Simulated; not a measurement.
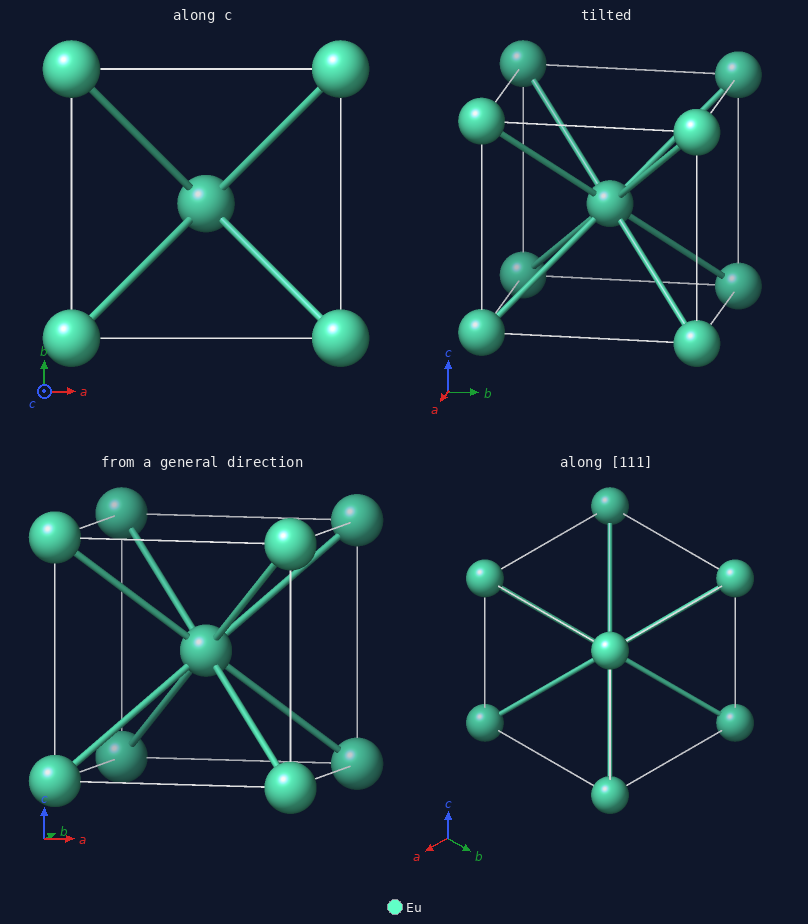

An orthographic ball-and-stick view of the structure, along the c axis, slightly off an axis, from a general direction and along [111]. The frame is the conventional unit cell; atoms at its boundary are shown with their periodic copies.

A stick is drawn for Eu–Eu up to 4.32 Å (cut-off distances).

**Determine the atoms per cell.**

2 (europium), counting shared atoms by their share.

**What is the name of this structure type?**

Body-centred cubic (W type).

**Give the coordination environment of Eu.**

Eight Eu in a cubic arrangement.

**Describe the connectivity.**

The bonds build a three-dimensional framework.

Starting structure: a measured structure from the Crystallography Open Database. Earlier steps of the study may have refined or changed the cell and positions. It went into a calculation with the program.

The run behind this took 1.3 s on 4 threads (processor not recorded). The program was a development build.
